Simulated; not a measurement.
## Al (Fm-3m): ballistic conductance

Wanted: the ballistic conductance of Al (Fm-3m) along low-index directions, as a figure of merit for narrow wires.

Method: plane-wave DFT, RPBE, PAW files; ballistic transport by layer matching (Landauer), zero bias.

**1. The starting structure**

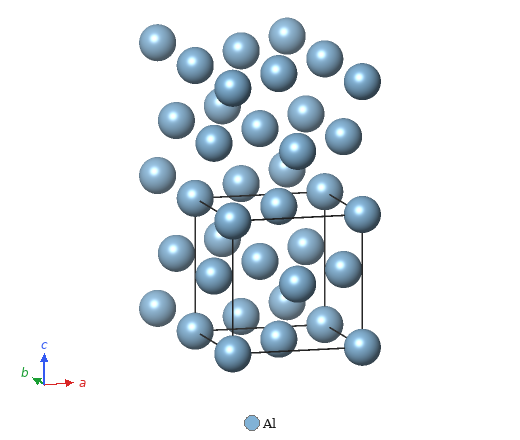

The starting structure, seen slightly off an axis (aluminium light blue). 1×2×2 cells are drawn. This picture shows the conventional cell, with its axes. Some periodic images of atoms are drawn too.

**2. The bulk crystal**

A single point of the primitive cell comes first: the pressure and the density of states show where the cell and the Fermi level stand, and the states by energy give velocity sums over the whole Fermi surface.

The input, input.yaml:

```yaml
crystal:
  lattice:
    - [0.0, 2.024805, 2.024805]
    - [2.024805, 0.0, 2.024805]
    - [2.024805, 2.024805, 0.0]
  atoms:
    - { symbol: Al, position: [0.0, 0.0, 0.0] }
hamiltonian:
  xc: rpbe
scf:
  occupations: { method: fermi_dirac, width: 0.1 }
kpoints:
  mp_grid: { grid: [17, 17, 17] }
output:
  states_by_energy: { minimum_broadening: 0.025 }
  dos: { projected: false, e_range: [-8, 6], de: 0.05 }
  forces: true
  stress: true
```

Run with:

```
$ dft run input.yaml --threads 2 --pin off --max-ram 4096MiB --backend cpu --events-out ev --progress --plain --runs-dir out
```

Numbers of over 12 decimals in the logs are rounded to 6 here.

The log of the run:

```text
Engine: dft, x86_64-unknown-linux-gnu
Pseudopotentials: kind: paw
Pseudopotential: Al, paw, valence charge 3, recommended cutoff 420 eV (normal), Al.paw
Functional definition: RPBE
  parameter kappa = 0.804
  parameter beta = 0.066725
  exchange = rpbe_x(kappa = kappa, mu = beta*pi^2/3)
  correlation = pbe_c(beta = beta)
Crystal: 1 atoms, lattice volume = 16.603 Å³
Basis set: ecut = 420 eV, 331 PW (Γ), exchange–correlation on 40×40×40 points (8 copies of the dense FFT grid, shifted against one another)
Bands: 6, of which v1, the nominal top of the filled ones, is band 2 counted from 1 (1 counted from 0)
Symmetry: 48 space group operations
Space group: Fm-3m (ITA 225), of the structure as read, at distance tolerance 2.6e-5 Å
k-points: 165 of 4913
Non-local potential: Al, projectors of the file, l = 0: 2, l = 1: 2, l = 2: 1
PAW form: soft (Blöchl's): semilocal exchange-correlation on the pseudo side does not see the compensation charge
PAW frozen core: Al, regenerated for the run's functional, and the local potential with it (the file was generated under x = pbe(κ = 0.804, μ = 0.219515), c = pbe(β = 0.066725))
PAW one-centre angular grid: Al, 110 points (default); XC on 64 Gauss nodes
Initial density: superposition of atomic densities (neutral atoms: chi_scale 0, normalization atom), corrected by the library's trained network
Initial wavefunctions: pseudopotential atomic-orbital guess
Functional: x = rpbe, c = pbe(β = 0.066725)
SCF iter   1: F=—  HF=-540.451143 eV  |F-HF|=—  |Δ(HF+E_count)|=         —  Δρ=1.84e-3  dr2=5.40e-4  ethr=1.77e-3  ⟨swp⟩=4.6  Hψ=8301  notcnv=0
preconditioner: auto → none  [metal: Δε(μ)=0.015 eV  Ē_g=13.190 eV  σ=0.100 eV  W_gap=0.04  n_scr=0 (ndim 8)  ℏωp=15.8 eV  f_vac=0.000  D(μ)=0.39/eV (n_scr^D=0)]
SCF iter   2: F=—  HF=-540.451018 eV  |F-HF|=—  |Δ(HF+E_count)|=   1.24e-4  Δρ=8.77e-4  dr2=1.21e-4  ethr=1.80e-5  ⟨swp⟩=1.1  Hψ=2324  notcnv=0
SCF iter   3: F=—  HF=-540.450994 eV  |F-HF|=—  |Δ(HF+E_count)|=   2.38e-5  Δρ=2.56e-5  dr2=1.12e-7  ethr=4.02e-6  ⟨swp⟩=1.9  Hψ=1159  notcnv=0
SCF iter   4: F=—  HF=-540.451030 eV  |F-HF|=—  |Δ(HF+E_count)|=   3.53e-5  Δρ=3.63e-6  dr2=1.53e-9  ethr=3.72e-9  ⟨swp⟩=2.0  Hψ=1195  notcnv=0
iter 5 did not close the SCF: its close was put off for the readings that it lacked (scf_convergence_deferred on its scf_iter line)
SCF iter   5: F=-540.451030 eV  HF=-540.451030 eV  |F-HF|=1.18e-11  |Δ(HF+E_count)|=   1.24e-9  Δρ=3.48e-7  dr2=1.36e-11  ethr=5.11e-11  ⟨swp⟩=1.0  Hψ=945  notcnv=0
SCF iter   6: F=-540.451030 eV  HF=-540.451030 eV  |F-HF|=0.00e0  |Δ(HF+E_count)|=  1.27e-11  Δρ=2.43e-8  dr2=5.90e-14  ethr=1.00e-12  ⟨swp⟩=1.7  Hψ=3015  notcnv=0
SCF 1 converged in 6 iterations: F = -540.451030 eV  dr2 = 5.90e-14
  greatest PAW one-centre occupation: 0.440 electrons in one spin orbital (limit 2), on the Al atom at site 0 (counted from 0), in its partial waves of l = 0
NSCF: frozen V_eff on 8 k-points
SCF converged after 6 iterations
Free energy (F): -540.451030 eV
Harris-Foulkes:  -540.451030 eV  (|F-HF|=0.00e0)
Internal energy: -540.438495 eV  (E = F + TS)
E sigma→0 (E₀):  -540.444762 eV
Entropy (-TS):   -0.012535 eV (-12.535 meV/atom)
Fermi energy:    7.976226 eV
--- Per-component energies (eV) ---
  E_band       = 10.721654
  E_kinetic    = 22.682109
  E_local      = 10.089931  (includes V_loc(G=0)·N_el)
  E_nonlocal   = 9.931594
  E_hartree    = 0.107139
  E_xc         = -39.798361
  E_vxc        = -28.790370  (∫ρ·V_xc dr)
  E_paw        = -470.070593  (= ΣΔE_a)
  E_vpaw       = -3.405887  (= ΣTr[D̂ρ^β])
  E_aug_tail   = -0.000001  (compensation charges beyond the density's cutoff)
  E_ewald      = -73.363052
  E_core_change = -0.017261  (= ΣΔE_core)
  E_smearing   = -0.012535  (= −TS)
  E_closure    = 0.000000  (closes the sum)
  Σ components = -540.451030   (vs F -540.451030, Δ=0.00e0)
--- Forces (eV/Å), atoms counted from 1 ---
  atom   1  Al    -0.00000000    -0.00000000     0.00000000
  max |Σ_I F_I| component: 6.37e-32 eV/Å
--- Stress (GPa, compression-positive) ---
        0.935463      -0.000000      -0.000000
       -0.000000       0.935463       0.000000
       -0.000000       0.000000       0.935463
  P = ⅓ Tr σ = 0.9355 GPa (9.355 kbar)
--- Band table (eV; the first three rows and the last of 165) ---
  k-point 0: bands = ["-3.1100", "20.4950", "20.4950", "20.4950", "22.1260", "22.1260"]
  k-point 1: bands = ["-3.0163", "18.8980", "20.1817", "20.1817", "22.5851", "22.5851"]
  k-point 2: bands = ["-2.7357", "16.5567", "19.6650", "19.6650", "22.6831", "23.5003"]
  k-point 164: bands = ["6.3960", "7.4096", "8.4798", "9.3857", "23.0311", "23.8083"]
```

Run time: 17 s. Hardware: 2 threads of AMD EPYC 9R45, shared host; peak memory 0.69 GiB; 32 s of CPU time.

The column dr2 measures how far the density is from self-consistency, as an energy; F and HF (Harris–Foulkes) agree once it is small.

Numbers from this step:

```
free energy             : -540.4510 eV
energy at zero smearing : -540.4448 eV
Fermi energy            : 7.976 eV
pressure                : 0.9355 GPa
```

The density of states has structure finer than the step of the table below, so its rows give means over 1 eV, whole bins alone (the curve runs from -8 to 6 eV). Peaks (eV: height): -4.8: 0.349, -3.5: 0.396, -3.0: 0.410, -0.8: 0.456, 5.7: 0.622.

Cut short of the highest computed levels, where the bands run out. Table of density of states by energy, zero at the Fermi level; means over each step:

```csv
energy (eV),density of states (states/eV a cell)
-7,0.242
-6,0.273
-5,0.316
-4,0.322
-3,0.375
-2,0.350
-1,0.400
0,0.379
1,0.435
2,0.441
3,0.469
4,0.493
5,0.543
```

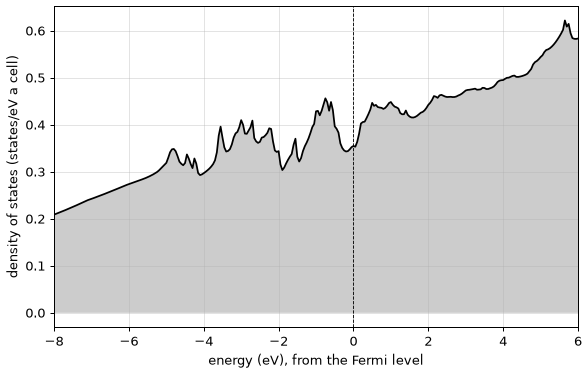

Density of states, plotted against energy.

The pressure of 0.94 GPa shows that this functional would expand the cell, by an amount that the stiffness sets; the lattice is kept as given.

**3. Current along the normal of (100)**

System of this step: Al. The structure is cubic, space group Fm-3m (No. 225). Conventional cell: a = 4.050 Å, b = 4.050 Å, c = 4.050 Å, α = 90.00°, β = 90.00°, γ = 90.00°. Al has 12 Al at 2.86 Å nearest. built on the (1 0 0) plane.

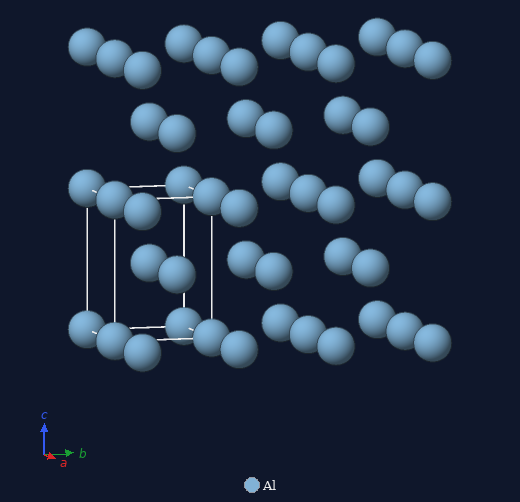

The cell of this step (aluminium light blue). 2×3×2 cells are drawn. Some periodic images of atoms are drawn too.

The input, input.yaml:

```yaml
crystal:
  lattice:
    - [2.8635066922, 0.0, 0.0]
    - [0.0, 2.8635066922, 0.0]
    - [0.0, 0.0, 4.04961]
  atoms:
    - { symbol: Al, position: [0.0, 0.0, 0.0] }
    - { symbol: Al, position: [0.5, 0.5, 0.5] }
hamiltonian:
  xc: rpbe
scf:
  occupations: { method: fermi_dirac, width: 0.1 }
kpoints:
  mp_grid: { grid: [14, 14, 10] }
output:
  transmission:
    leads: [[0, 0]]
    kmesh: [28, 28]
    e_range: [-0.27, 0.27]
    de: 0.036
```

The log of the run:

```text
[...]
Crystal: 2 atoms, lattice volume = 33.205 Å³
Basis set: ecut = 420 eV, 657 PW (Γ)
Bands: 7, of which v1, the nominal top of the filled ones, is band 3 counted from 1 (2 counted from 0)
Symmetry: 32 space group operations
[...]
k-points: 216 of 1960
[...]
SCF iter   1: F=—  HF=-1080.893698 eV  |F-HF|=—  |Δ(HF+E_count)|=         —  Δρ=1.87e-3  dr2=1.16e-3  ethr=1.77e-3  ⟨swp⟩=5.0  Hψ=11943  notcnv=0
[...]
SCF iter   6: F=-1080.893436 eV  HF=-1080.893436 eV  |F-HF|=2.27e-13  |Δ(HF+E_count)|=  3.07e-11  Δρ=1.27e-8  dr2=3.14e-14  ethr=1.00e-12  ⟨swp⟩=1.2  Hψ=4084  notcnv=0
SCF 1 converged in 6 iterations: F = -1080.893436 eV  dr2 = 3.14e-14
[...]
transmission: 60 of 600 steps passed
transmission: 120 of 600 steps passed
[...]
transmission: 600 of 600 steps passed
SCF converged after 6 iterations
Free energy (F): -1080.893436 eV
[...]
Internal energy: -1080.865525 eV  (E = F + TS)
E sigma→0 (E₀):  -1080.879480 eV
Entropy (-TS):   -0.027911 eV (-13.956 meV/atom)
Fermi energy:    7.992568 eV
[...]
--- Band table (eV; the first three rows and the last of 216) ---
[...]
--- Transmission ---
  basis      : 69 plane waves across, 5 finite elements along
  points     : 120, standing for a mesh of 28 x 28
  filling    : by the input's occupations and mesh, since the crystals that have channels conduct as metals do. If one of these is a semiconductor, that mesh has misplaced its level
  energies   : 16 from -0.270000 to 0.270000 eV about the Fermi level, 0.036000 eV apart; the leads are filled to 0.000000 eV, and channels, transmission and decay are at 0.018000 eV
  crystal 0  : Al2, at the sites [0, 0], period 4.0496 Å: whole cells are its period
    offset         : up to 0.0000 Å between an atom of the period and one for which it stands
    filled         : 5.4 meV over the level at which it is neutral
    channels       : 1.613520e0 a spin
    conductance    : 1.5214e15 S/m² at 300 K; may be off by some 0.0 % by where its bands' edges are placed, 5.0 % from the k-mesh, 0.1 % from the distance to neutral
    slowest decay  : 0.0247 /Å at (0.5000, 0.4643)
```

Elapsed: 12 s, on 2 threads; peak memory 0.39 GiB; 23 s of CPU time.

Numbers from this step:

```yaml
free_energy: -1080.8934 eV
energy_at_zero_smearing: -1080.8795 eV
fermi_energy: 7.993 eV
cell_area: 8.200 Å²
ballistic_conductance_of_the_lead: 1.52e15 S/m²
estimated_errors_of_the_lead_s_conductance: 0, 5, 0.1 % (band edges, k-mesh, distance from neutral)
lead_conductance_per_cell: 1.610 G₀
```

Per spin. Open channels, zone mean, lead against energy, zero at the Fermi level:

```csv
energy (eV),"open channels, zone mean, lead"
-0.270,1.50
-0.234,1.50
-0.198,1.57
-0.162,1.53
-0.126,1.55
-0.090,1.58
-0.054,1.61
-0.018,1.58
0.018,1.61
0.054,1.62
0.090,1.68
0.126,1.70
0.162,1.68
0.198,1.71
0.234,1.68
0.270,1.70
```

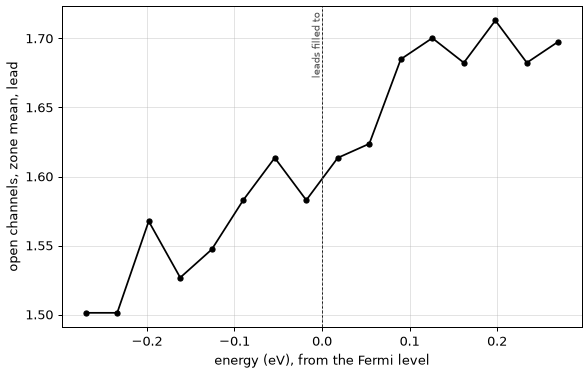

Open channels, zone mean, lead, plotted against energy.

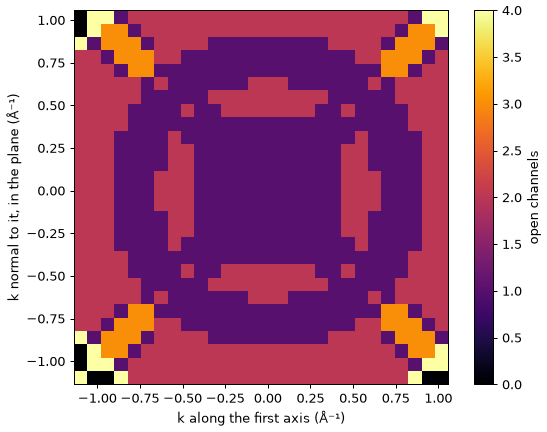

Open channels over k1 and k2. At -0.0180 eV from the Fermi level (the log's summary may quote the solved energy on the other side of it).

K parallel (0, 0); listed up to 1.5 Å⁻¹. Im kz of the slowest decaying states against energy, zero at the Fermi level:

```csv
energy (eV),decay 1 (Å⁻¹),decay 2 (Å⁻¹),decay 3 (Å⁻¹)
-0.270,1.21,1.36,-
-0.234,1.21,1.36,-
-0.198,1.20,1.36,-
-0.162,1.20,1.35,-
-0.126,1.19,1.35,-
-0.090,1.19,1.34,-
-0.054,1.19,1.34,1.50
-0.018,1.18,1.33,1.50
0.018,1.18,1.33,1.49
0.054,1.17,1.33,1.49
0.090,1.17,1.32,1.49
0.126,1.17,1.32,1.49
0.162,1.16,1.31,1.48
0.198,1.16,1.31,1.48
0.234,1.15,1.30,1.48
0.270,1.15,1.30,1.48
```

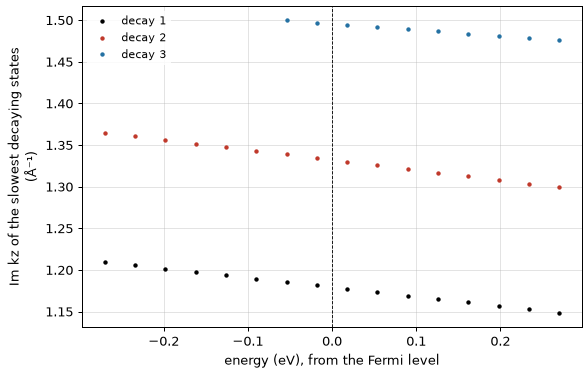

Im kz of the slowest decaying states, plotted against energy.

The program's largest error estimate for it is 5 %, from the k-mesh.

By hand: G/A = G0 N/A = 7.748×10⁻⁵ S × 1.610 / 8.200×10⁻²⁰ m² = 1.52×10¹⁵ S/m², with N the thermal mean of the channels per spin.

**4. Current along the normal of (110)**

The cell is set up so that its first two vectors span the (110) plane. A perfect crystal passes every channel, so the count of right-moving states at the Fermi level is the result.

This run holds the same structure in another cell (b 2.864 → 4.050 Å, c 4.050 → 2.864 Å).

The input, input.yaml:

```yaml
crystal:
  lattice:
    - [2.8635066922, 0.0, 0.0]
    - [0.0, 4.04961, 0.0]
    - [0.0, 0.0, 2.8635066922]
  atoms:
    - { symbol: Al, position: [0.0, 0.0, 0.0] }
    - { symbol: Al, position: [0.5, 0.5, 0.5] }
hamiltonian:
  xc: rpbe
scf:
  occupations: { method: fermi_dirac, width: 0.1 }
kpoints:
  mp_grid: { grid: [14, 10, 14] }
output:
  transmission:
    leads: [[0, 0]]
    kmesh: [28, 20]
    e_range: [-0.27, 0.27]
    de: 0.036
```

The log of the run:

```text
[...]
Crystal: 2 atoms, lattice volume = 33.205 Å³
Basis set: ecut = 420 eV, 657 PW (Γ)
Bands: 7, of which v1, the nominal top of the filled ones, is band 3 counted from 1 (2 counted from 0)
Symmetry: 32 space group operations
[...]
k-points: 216 of 1960
[...]
SCF iter   1: F=—  HF=-1080.893700 eV  |F-HF|=—  |Δ(HF+E_count)|=         —  Δρ=1.87e-3  dr2=1.16e-3  ethr=1.77e-3  ⟨swp⟩=5.0  Hψ=11954  notcnv=0
[...]
SCF iter   6: F=-1080.893436 eV  HF=-1080.893436 eV  |F-HF|=0.00e0  |Δ(HF+E_count)|=  3.09e-11  Δρ=1.28e-8  dr2=3.04e-14  ethr=1.00e-12  ⟨swp⟩=1.2  Hψ=4076  notcnv=0
SCF 1 converged in 6 iterations: F = -1080.893436 eV  dr2 = 3.04e-14
[...]
transmission: 68 of 660 steps passed
transmission: 132 of 660 steps passed
[...]
transmission: 660 of 660 steps passed
SCF converged after 6 iterations
Free energy (F): -1080.893436 eV
[...]
Internal energy: -1080.865525 eV  (E = F + TS)
E sigma→0 (E₀):  -1080.879480 eV
Entropy (-TS):   -0.027911 eV (-13.956 meV/atom)
Fermi energy:    7.992568 eV
[...]
--- Band table (eV; the first three rows and the last of 216) ---
[...]
--- Transmission ---
  basis      : 101 plane waves across, 4 finite elements along
  points     : 165, standing for a mesh of 28 x 20
[...]
crystal 0  : Al2, at the sites [0, 0], period 2.8635 Å: whole cells are its period
[...]
filled         : 1.6 meV over the level at which it is neutral
    channels       : 2.126786e0 a spin
[...]
slowest decay  : 0.0133 /Å at (0.5000, 0.4000)
```

Run time: 30 s. Hardware: 2 threads; peak memory 0.4 GiB; 58 s of CPU time.

Numbers from this step:

| Item | Value |
| --- | --- |
| cell area | 11.60 Å² |
| ballistic conductance of the lead | 1.44e15 S/m² |
| estimated errors of the lead's conductance | 0, 6, 0 % (band edges, k-mesh, distance from neutral) |
| lead conductance per cell | 2.161 G₀ |

Per spin. Open channels, zone mean, lead against energy, zero at the Fermi level:

```csv
energy (eV),"open channels, zone mean, lead"
-0.270,2.05
-0.234,2.06
-0.198,2.07
-0.162,2.06
-0.126,2.07
-0.090,2.10
-0.054,2.16
-0.018,2.17
0.018,2.13
0.054,2.20
0.090,2.23
0.126,2.19
0.162,2.24
0.198,2.27
0.234,2.26
0.270,2.24
```

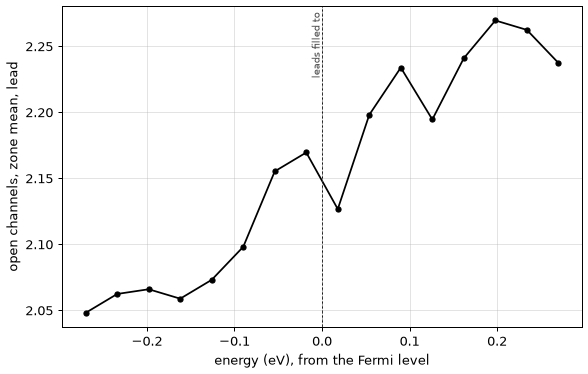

Open channels, zone mean, lead, plotted against energy.

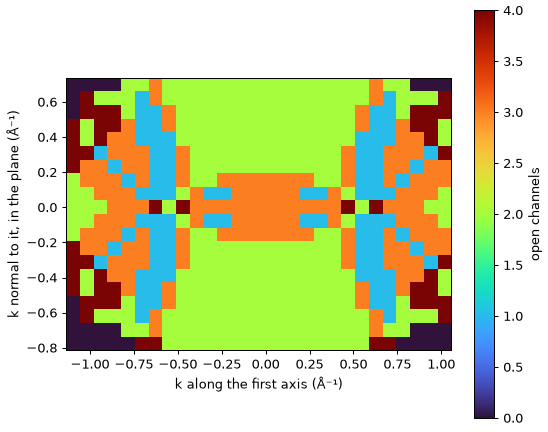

Open channels over k1 and k2. At -0.0180 eV from the Fermi level (the log's summary may quote the solved energy on the other side of it).

K parallel (0, 0); listed up to 1.5 Å⁻¹. The Im kz of the slowest decaying states by energy, zero at the Fermi level:

```csv
energy (eV),decay 1 (Å⁻¹),decay 2 (Å⁻¹)
-0.270,1.36,1.37
-0.234,1.35,1.37
-0.198,1.35,1.37
-0.162,1.35,1.36
-0.126,1.34,1.36
-0.090,1.34,1.36
-0.054,1.33,1.36
-0.018,1.33,1.35
0.018,1.32,1.35
0.054,1.32,1.35
0.090,1.32,1.34
0.126,1.31,1.34
0.162,1.31,1.34
0.198,1.30,1.33
0.234,1.30,1.33
0.270,1.29,1.33
```

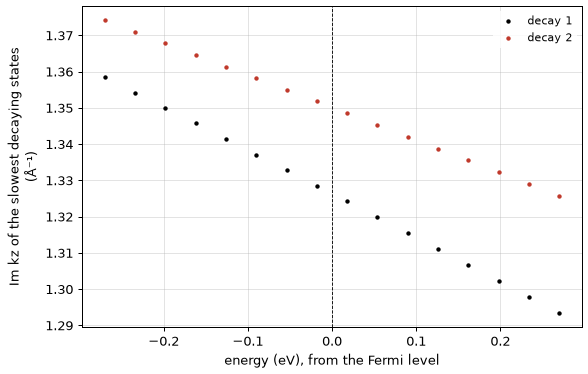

Im kz of the slowest decaying states against energy.

The ballistic conductance of the lead is 1.4e15 S/m², 5.1 % under the 1.5e15 S/m² of the last finished run, within the error estimates, leads' steps apart, of 5 and 6 %.

[end of part 1 of 2]

[Logs are printed without paths, hosts, clocks, repeated set-up lines and the standing remarks that a program may print on its own settings, such as how far it seeks lower states.]

[Hosts, paths, dates, database ids (printed as entryN), source tags and the programs' standing remarks are cut or masked in the printed files.]
